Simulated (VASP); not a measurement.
# A VASP study of PbS (Galena) (r2SCAN + rVV10): structure first, properties next, part 5 of 5

Aim: relax PbS (Galena) with r2SCAN + rVV10, compute its properties on that cell and hold them against experiment. The start is a cell from a database of measured crystal structures.

VASP 6.6.1; r2SCAN with rVV10; plane waves and PAW (Pb_d, S).

So far. Step 12 (Volume scan with r2SCAN + rVV10 (run 7)): The pressure falls from -2.17 to -3.10 GPa. The parabola predicted -3.08 GPa, +0.02 GPa off.

The database entry behind the starting cell differs from later determinations by our own check (about 0.1 % short), so it need not match the best structure at ambient conditions.

**13. Comparing the runs**

Times are for 2 MPI ranks of AMD EPYC 7R43, shared host. Results by setting:

| no. | volume scale | energy above the lowest point (meV/atom) | pressure (GPa) | gap on the k-mesh (eV) | time | memory (GiB) |
| --- | --- | --- | --- | --- | --- | --- |
| 1 | 0.94 | 20.57 | 4.248 | 0.9986 | 57 s | 0.44 |
| 2 | 0.96 | 8.98 | 2.693 | 1.037 | 61 s | 0.44 |
| 3 | 0.98 | 2.27 | 1.280 | 1.077 | 70 s | 0.44 |
| 4 | 1 | 0 | 0.008533 | 1.117 | 67 s | 0.45 |
| 5 | 1.02 | 1.65 | -1.139 | 1.156 | 70 s | 0.45 |
| 6 | 1.04 | 6.88 | -2.171 | 1.193 | 81 s | 0.44 |
| 7 | 1.06 | 15.35 | -3.105 | 1.229 | 71 s | 0.44 |

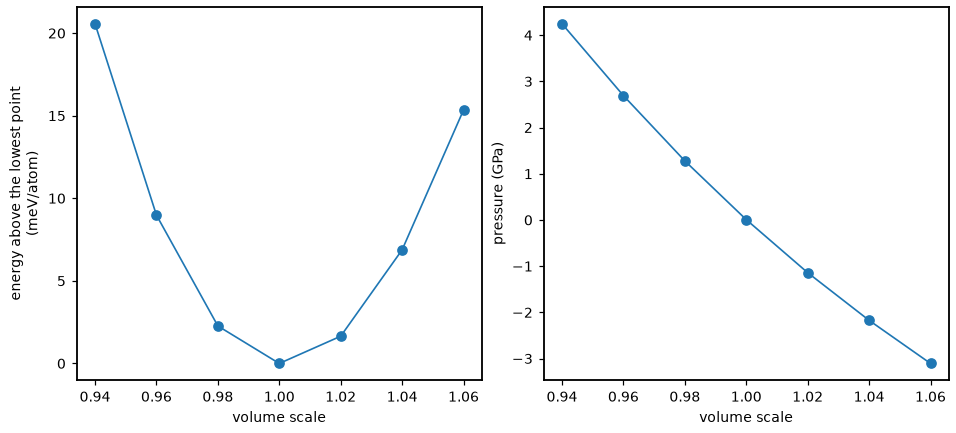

The series as plots.

**14. Fit for r2SCAN + rVV10**

This step: Birch-Murnaghan fit, r2SCAN with rVV10; plane waves and PAW (VASP 6.6.1).

This step runs nothing: it gathers the runs above.

This step gave:

```
pressure derivative of the bulk modulus : 4.226
r.m.s. error of the fit                 : 7.30e-6 eV/atom
minimum inside the sampled range        : yes
bulk modulus                            : 60.11 GPa
equilibrium volume of the fit           : 26.28 Å³/atom
```

Energy above the fitted minimum against volume:

| volume (Å³/atom) | energy above the fitted minimum (eV/atom) |
| --- | --- |
| 24.67 | 0.0206 |
| 25.20 | 0.00900 |
| 25.72 | 0.00229 |
| 26.25 | 2.2e-5 |
| 26.77 | 0.00167 |
| 27.30 | 0.00691 |
| 27.82 | 0.0154 |

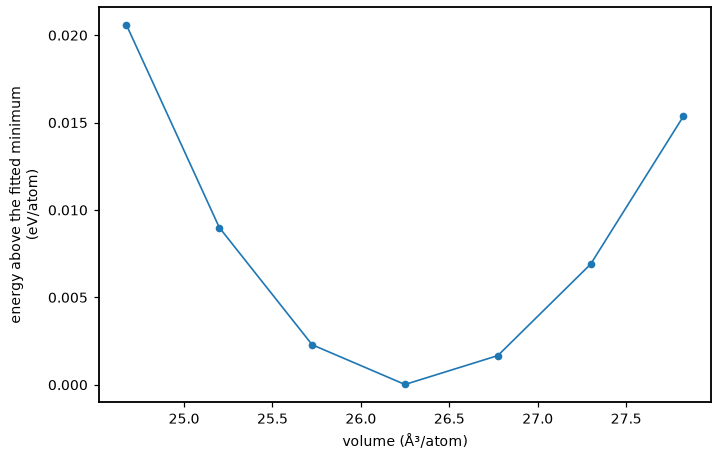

Energy above the fitted minimum against volume.

The fitted volume lies +0.12 % from the relaxed one. At a finite cutoff and mesh the minimum of the energy and the zero of the stress don't quite coincide, and the relaxation stops at a threshold.

**15. Vibrations at Γ (r2SCAN + rVV10)**

This step: r2SCAN with rVV10; plane waves and PAW (Pb_d, S) (VASP 6.6.1).

Zone-centre modes test whether the atoms sit at a minimum within this cell. IBRION = 6 takes the force constants from differences of forces between displaced cells, so the forces must be tight.

INCAR reads:

```
SYSTEM = PbS
PREC = Accurate
ENCUT = 400
EDIFF = 1E-08
NELM = 100
ISMEAR = 0
SIGMA = 0.05
LREAL = .FALSE.
ALGO = Normal
METAGGA = R2SCAN
LUSE_VDW = .TRUE.
IVDW_NL = 2
BPARAM = 11.95
CPARAM = 0.0093
LASPH = .TRUE.
NBANDS = 16
LORBIT = 11
LWAVE = .FALSE.
LCHARG = .FALSE.
KPAR = 2
IBRION = 6
NFREE = 2
POTIM = 0.015
ISIF = 2
NSW = 1
```

POSCAR reads:

```
PbS
1.0
    0.0000000000      2.9719369847      2.9719369847
    2.9719369847      0.0000000000      2.9719369847
    2.9719369847      2.9719369847      0.0000000000
Pb S
1 1
Direct
    0.0000000000      0.0000000000      0.0000000000
    0.5000000000      0.5000000000      0.5000000000
```

KPOINTS reads:

```
Automatic mesh
0
Gamma
13 13 13
0 0 0
```

The projector-augmented-wave data sets are Pb_d and S (PBE family, release 64).

Command:

```console
> mpirun -np 2 vasp_std
```

Log:

```text
[... set-up lines as in an earlier step ...]
 entering main loop
       N       E                     dE             d eps       ncg     rms          rms(c)
Total rVV10 correction in eV:      0.4760267    21.8498791
Total rVV10 correction in eV:      0.4760267    21.8498791
DAV:   1     0.855671336422E+02    0.85567E+02   -0.86241E+03  2704   0.111E+03
DAV:   2    -0.604427242010E+02   -0.14601E+03   -0.14138E+03  3032   0.304E+02
DAV:   3    -0.699705954897E+02   -0.95279E+01   -0.94631E+01  3488   0.834E+01
DAV:   4    -0.701795276143E+02   -0.20893E+00   -0.20886E+00  3472   0.148E+01
DAV:   5    -0.701887691429E+02   -0.92415E-02   -0.92413E-02  3936   0.266E+00    0.462E+00
Total rVV10 correction in eV:      0.4867072    21.8498784
Total rVV10 correction in eV:      0.4867072    21.8498784
DAV:   6    -0.650991918817E+02    0.50896E+01   -0.22667E+00  3392   0.266E+01    0.371E+00
Total rVV10 correction in eV:      0.4951266    21.8498783
Total rVV10 correction in eV:      0.4951266    21.8498783
DAV:   7    -0.650906086475E+02    0.85832E-02   -0.28358E-01  3496   0.448E+00    0.235E+00
Total rVV10 correction in eV:      0.4984844    21.8498784
Total rVV10 correction in eV:      0.4984844    21.8498784
DAV:   8    -0.651026479660E+02   -0.12039E-01   -0.17790E-02  3632   0.185E+00    0.865E-01
Total rVV10 correction in eV:      0.5019732    21.8498784
Total rVV10 correction in eV:      0.5019732    21.8498784
DAV:   9    -0.651058131021E+02   -0.31651E-02   -0.60743E-03  3240   0.879E-01    0.218E-01
Total rVV10 correction in eV:      0.5015185    21.8498784
Total rVV10 correction in eV:      0.5015185    21.8498784
DAV:  10    -0.651057863285E+02    0.26774E-04   -0.83606E-04  3704   0.487E-01    0.856E-02
Total rVV10 correction in eV:      0.5020374    21.8498784
Total rVV10 correction in eV:      0.5020374    21.8498784
DAV:  11    -0.651059240194E+02   -0.13769E-03   -0.24082E-04  3360   0.122E-01    0.454E-02
Total rVV10 correction in eV:      0.5022204    21.8498784
Total rVV10 correction in eV:      0.5022204    21.8498784
DAV:  12    -0.651058988346E+02    0.25185E-04   -0.11392E-04  3456   0.172E-01    0.184E-02
Total rVV10 correction in eV:      0.5022456    21.8498784
Total rVV10 correction in eV:      0.5022456    21.8498784
DAV:  13    -0.651059004711E+02   -0.16365E-05   -0.48817E-06  3640   0.178E-02    0.481E-03
Total rVV10 correction in eV:      0.5022171    21.8498784
Total rVV10 correction in eV:      0.5022171    21.8498784
DAV:  14    -0.651058993491E+02    0.11220E-05   -0.31249E-06  3552   0.265E-02    0.109E-03
Total rVV10 correction in eV:      0.5022172    21.8498784
Total rVV10 correction in eV:      0.5022172    21.8498784
DAV:  15    -0.651058993434E+02    0.57266E-08   -0.48015E-08  3576   0.259E-03
Total rVV10 correction in eV:      0.5022178    21.8498784
Total rVV10 correction in eV:      0.5022178    21.8498784
Total rVV10 correction in eV:      0.5022179    21.8498784
Total rVV10 correction in eV:      0.5022179    21.8498784
   1 F= -.65105899E+02 E0= -.65105899E+02  d E =-.329294E-14
 Found     2 degrees of freedom:
 Finite differences POTIM= 0.01500 DOF=   2
 bond charge predicted
       N       E                     dE             d eps       ncg     rms          rms(c)
Total rVV10 correction in eV:      0.5022265    21.8498784
Total rVV10 correction in eV:      0.5022265    21.8498784
DAV:   1    -0.650985275167E+02    0.73718E-02   -0.16341E+00  8216   0.718E+00    0.968E-02
Total rVV10 correction in eV:      0.5021877    21.8498787
Total rVV10 correction in eV:      0.5021877    21.8498787
DAV:   2    -0.651058438204E+02   -0.73163E-02   -0.36434E-02  8248   0.183E+00    0.470E-02
Total rVV10 correction in eV:      0.5022026    21.8498787
Total rVV10 correction in eV:      0.5022026    21.8498787
DAV:   3    -0.651058464678E+02   -0.26473E-05   -0.30976E-04  8760   0.157E-01    0.329E-02
Total rVV10 correction in eV:      0.5022160    21.8498787
Total rVV10 correction in eV:      0.5022160    21.8498787
DAV:   4    -0.651058519466E+02   -0.54788E-05   -0.71996E-05  8568   0.124E-01    0.108E-02
Total rVV10 correction in eV:      0.5022255    21.8498787
Total rVV10 correction in eV:      0.5022255    21.8498787
DAV:   5    -0.651058560513E+02   -0.41047E-05   -0.82818E-06  8496   0.267E-02    0.528E-03
Total rVV10 correction in eV:      0.5022289    21.8498787
Total rVV10 correction in eV:      0.5022289    21.8498787
DAV:   6    -0.651058566558E+02   -0.60450E-06   -0.21859E-06  7912   0.132E-02    0.194E-03
Total rVV10 correction in eV:      0.5022248    21.8498787
Total rVV10 correction in eV:      0.5022248    21.8498787
DAV:   7    -0.651058565404E+02    0.11536E-06   -0.25693E-07  8736   0.662E-03    0.892E-04
Total rVV10 correction in eV:      0.5022227    21.8498787
Total rVV10 correction in eV:      0.5022227    21.8498787
DAV:   8    -0.651058564876E+02    0.52826E-07   -0.55706E-08  8424   0.329E-03    0.170E-04
Total rVV10 correction in eV:      0.5022228    21.8498787
Total rVV10 correction in eV:      0.5022228    21.8498787
DAV:   9    -0.651058564941E+02   -0.65031E-08   -0.19383E-09  5232   0.477E-04
Total rVV10 correction in eV:      0.5022231    21.8498787
Total rVV10 correction in eV:      0.5022231    21.8498787
Total rVV10 correction in eV:      0.5022229    21.8498787
Total rVV10 correction in eV:      0.5022229    21.8498787
   2 F= -.65105856E+02 E0= -.65105856E+02  d E =-.326865E-14
[...]
3 F= -.65105856E+02 E0= -.65105856E+02  d E =-.326799E-14
[...]
4 F= -.65105850E+02 E0= -.65105850E+02  d E =-.326924E-14
 Finite differences progress:
  Degree of freedom:   2/  2
  Displacement:        1/  2
  Total:               3/  4
 bond charge predicted
       N       E                     dE             d eps       ncg     rms          rms(c)
Total rVV10 correction in eV:      0.5021953    21.8498783
Total rVV10 correction in eV:      0.5021953    21.8498783
DAV:   1    -0.651016522059E+02    0.41979E-02   -0.71225E-01  6272   0.324E+00    0.234E-01
Total rVV10 correction in eV:      0.5021820    21.8498783
Total rVV10 correction in eV:      0.5021820    21.8498783
DAV:   2    -0.651058690360E+02   -0.42168E-02   -0.40836E-02  8736   0.135E+00    0.574E-02
Total rVV10 correction in eV:      0.5022038    21.8498783
Total rVV10 correction in eV:      0.5022038    21.8498783
DAV:   3    -0.651058283171E+02    0.40719E-04   -0.63924E-04  7952   0.151E-01    0.388E-02
Total rVV10 correction in eV:      0.5022213    21.8498783
Total rVV10 correction in eV:      0.5022213    21.8498783
DAV:   4    -0.651058393274E+02   -0.11010E-04   -0.28262E-04  7936   0.947E-02    0.184E-02
Total rVV10 correction in eV:      0.5022190    21.8498783
Total rVV10 correction in eV:      0.5022190    21.8498783
DAV:   5    -0.651058494252E+02   -0.10098E-04   -0.61466E-05  7672   0.450E-02    0.222E-02
Total rVV10 correction in eV:      0.5022221    21.8498783
Total rVV10 correction in eV:      0.5022221    21.8498783
DAV:   6    -0.651058498155E+02   -0.39026E-06   -0.33494E-06  8408   0.124E-02    0.148E-02
Total rVV10 correction in eV:      0.5022233    21.8498783
Total rVV10 correction in eV:      0.5022233    21.8498783
DAV:   7    -0.651058501577E+02   -0.34219E-06   -0.13586E-06  7776   0.864E-03    0.219E-03
Total rVV10 correction in eV:      0.5022228    21.8498783
Total rVV10 correction in eV:      0.5022228    21.8498783
DAV:   8    -0.651058501576E+02    0.95270E-10   -0.24393E-07  8856   0.305E-03    0.717E-04
Total rVV10 correction in eV:      0.5022229    21.8498783
Total rVV10 correction in eV:      0.5022229    21.8498783
DAV:   9    -0.651058501598E+02   -0.22553E-08   -0.30104E-08  7344   0.113E-03
Total rVV10 correction in eV:      0.5022229    21.8498783
Total rVV10 correction in eV:      0.5022229    21.8498783
Total rVV10 correction in eV:      0.5022230    21.8498783
Total rVV10 correction in eV:      0.5022230    21.8498783
   5 F= -.65105850E+02 E0= -.65105850E+02  d E =-.326684E-14
 Finite differences progress:
  Degree of freedom:   2/  2
  Displacement:        2/  2
  Total:               4/  4
```

Elapsed: 19 min, on 2 MPI ranks of AMD EPYC 7R43, shared host; peak memory 0.75 GiB; 37 min of CPU time.

Parts of OUTCAR (step 15):

```text
   k-points           NKPTS =     84   k-points in BZ     NKDIM =     84   number of bands    NBANDS=     16

   NELECT =      20.0000    total number of electrons

 E-fermi :   5.7710

 k-point     1 :       0.0000    0.0000    0.0000
  band No.  band energies     occupation
    ...
      6      -8.5596      2.00000
      7      -0.5048      2.00000
      8       3.3023      2.00000
      9       3.3029      2.00000
     10       3.3029      2.00000
     11      11.1350      0.00000
     12      11.1350      0.00000
     13      11.1374      0.00000
     14      12.7154      0.00000
     15      12.7176      0.00000
    ...

  Total        0.0166384      0.0138007      0.0138007     -0.0000000      0.0000000      0.0000000
  in kB        0.5077764      0.4211745      0.4211745     -0.0000000      0.0000000      0.0000000
  external PRESSURE =       0.4500418 kB  Pullay stress =       0.0000000 kB

 POSITION                                       TOTAL-FORCE (eV/Angst)
 -----------------------------------------------------------------------------------
      0.00000      0.00000      0.00000        -0.006410      0.000000      0.000000
      2.95694      2.97194      2.97194         0.006410      0.000000      0.000000
 -----------------------------------------------------------------------------------
    total drift:                                0.000047      0.000000      0.000000

  FREE ENERGIE OF THE ION-ELECTRON SYSTEM (eV)
  ---------------------------------------------------
  free  energy   TOTEN  =       -65.1058501598 eV

  energy  without entropy=      -65.1058501598  energy(sigma->0) =      -65.10585016

 Eigenvectors and eigenvalues of the dynamical matrix
 ----------------------------------------------------

   1 f  =    1.936423 THz    12.166903 2PiTHz   64.592110 cm-1     8.008397 meV
             X         Y         Z           dx          dy          dz
      0.000000  0.000000  0.000000    -0.358940    0.000000    0.000000
      2.971937  2.971937  2.971937     0.933361    0.000000    0.000000

   2 f  =    1.936423 THz    12.166903 2PiTHz   64.592110 cm-1     8.008397 meV
             X         Y         Z           dx          dy          dz
      0.000000  0.000000  0.000000     0.000000    0.000000   -0.358940
      2.971937  2.971937  2.971937     0.000000    0.000000    0.933361

   3 f  =    1.936423 THz    12.166903 2PiTHz   64.592110 cm-1     8.008397 meV
             X         Y         Z           dx          dy          dz
      0.000000  0.000000  0.000000     0.000000    0.358940    0.000000
      2.971937  2.971937  2.971937     0.000000   -0.933361    0.000000

   4 f/i=    0.014846 THz     0.093282 2PiTHz    0.495222 cm-1     0.061400 meV
             X         Y         Z           dx          dy          dz
      0.000000  0.000000  0.000000    -0.933361    0.000000    0.000000
      2.971937  2.971937  2.971937    -0.358940    0.000000    0.000000

   5 f/i=    0.014846 THz     0.093282 2PiTHz    0.495222 cm-1     0.061400 meV
             X         Y         Z           dx          dy          dz
      0.000000  0.000000  0.000000     0.000000    0.931019    0.066080
      2.971937  2.971937  2.971937     0.000000    0.358039    0.025412

   6 f/i=    0.014846 THz     0.093282 2PiTHz    0.495222 cm-1     0.061400 meV
             X         Y         Z           dx          dy          dz
      0.000000  0.000000  0.000000     0.000000    0.066080   -0.931019
      2.971937  2.971937  2.971937     0.000000    0.025412   -0.358039

 ELASTIC MODULI CONTR FROM IONIC RELAXATION (kBar)
 Direction    XX          YY          ZZ          XY          YZ          ZX
 --------------------------------------------------------------------------------
 XX           0.0000      0.0000      0.0000      0.0000      0.0000      0.0000
 YY           0.0000      0.0000      0.0000      0.0000      0.0000      0.0000
 ZZ           0.0000      0.0000      0.0000      0.0000      0.0000      0.0000
 XY           0.0000      0.0000      0.0000      0.0000      0.0000      0.0000
 YZ           0.0000      0.0000      0.0000      0.0000      0.0000      0.0000
 ZX           0.0000      0.0000      0.0000      0.0000      0.0000      0.0000
 --------------------------------------------------------------------------------

[... 6 parts as in an earlier step ...]

[... 10 further parts left out ...]
```

CONTCAR:

```
PbS
   1.00000000000000
     0.0000000000000000    2.9719369847000001    2.9719369847000001
     2.9719369847000001    0.0000000000000000    2.9719369847000001
     2.9719369847000001    2.9719369847000001    0.0000000000000000
  Pb              S
     1     1
Direct
     0.0000000000000000    0.0000000000000000    0.0000000000000000
     0.5025236066708719    0.4974763933291281    0.4974763933291281
```

The last energy, forces, stress and levels in OUTCAR belong to the last displaced cell, not to the cell of POSCAR.

This step gave:

```yaml
irreducible_k_points: 84
pressure_of_the_cell: 0.04280 GPa
largest_force_of_the_cell: 0 eV/Å
```

Transverse limit, no LO-TO splitting. Modes at Γ, with each element's share of the kinetic energy:

| mode | frequency (cm⁻¹) | symmetry | Pb % | S % |
| --- | --- | --- | --- | --- |
| 1 | -0.5 | acoustic | 87 | 13 |
| 2 | -0.5 | acoustic | 87 | 13 |
| 3 | -0.5 | acoustic | 87 | 13 |
| 4 | 64.6 | T1u | 13 | 87 |
| 5 | 64.6 | T1u | 13 | 87 |
| 6 | 64.6 | T1u | 13 | 87 |

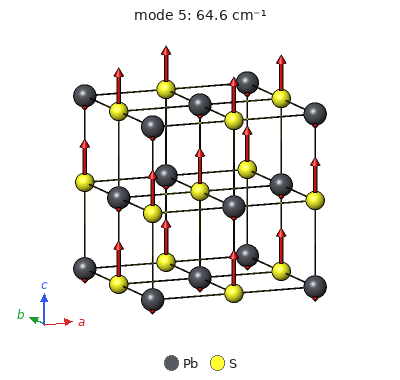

Displacement patterns of mode 5 at Γ; arrows are exaggerated. Some periodic images of atoms are drawn too.

The three acoustic modes lie within 0.5 cm⁻¹ of zero, and all others are real. By the characters of their eigenvectors the optical modes sort into (cm⁻¹) infrared active: T1u 65.

**16. Outcome**

- relaxed volume: 26.25 Å³/atom
- relaxed conventional cell a, b, c: 5.944, 5.944, 5.944 Å
- space group after relaxing, within 0.02 Å: Fm-3m (No. 225)
- band gap: 0.600 eV, direct
- gap among the points of the DOS mesh alone, an upper bound: 0.599 eV
- bulk modulus from the fit: 60.1 GPa
- volume from the fit: 26.3 Å³/atom
- highest zone-centre mode: 64.6 cm⁻¹

**Reading.** With r2SCAN + rVV10, PbS (Galena) relaxes to 26.25 Å³/atom in space group Fm-3m (held by the symmetry of the run), has a direct gap of 0.600 eV and has a bulk modulus of 60.1 GPa. Against the listed cell the volume lies +0.6 %. Bands along the symmetry lines (r2SCAN + rVV10): The path shows a direct gap of 0.60 eV (valence top at L, conduction bottom at L). Vibrations at Γ (r2SCAN + rVV10): The highest mode in this list at Γ, 64.6 cm⁻¹, is mostly motion of S (87 % of the kinetic energy). Spin-orbit coupling is left out, and with elements this heavy it would split and shift bands near the edges, and it can change the kind of a small gap. Modes at Γ alone can't show that the crystal is stable at other wave vectors, and the LO-TO splitting is not included. No search among competing phases was made, and a listed structure need not be the one stable at ambient conditions. All values are for a static lattice at zero temperature.

Calculation against experiment:

| quantity | measured | Birch-Murnaghan fit, r2SCAN with rVV10 |
| --- | --- | --- |
| bulk modulus (GPa) | 51 | 60 (+17.9 %) |

Measured values from arxiv:cond-mat/0210013 (2002).

Verdict: The bulk modulus is off by +17.9 %: a clear miss. The grades are ours: good and fair within 5 and 12 % for the bulk modulus. For bulk modulus the calculation has a static lattice, without zero-point motion or thermal expansion.

[Lines on the potential files, build, host, timing and source positions are cut from VASP's logs without a mark.]

[Logs are printed without paths, hosts, clocks, repeated set-up lines and the standing remarks that a program may print on its own settings, such as how far it seeks lower states.]

[Hosts, paths, dates, database ids (printed as entryN), source tags and the programs' standing remarks are cut or masked in the printed files.]

[A measured line is paired with the nearest computed mode of its activity, which favours agreement.]

[In band tables of VASP the shares of atoms and orbitals are scaled to a sum of 1 inside the atoms' spheres.]
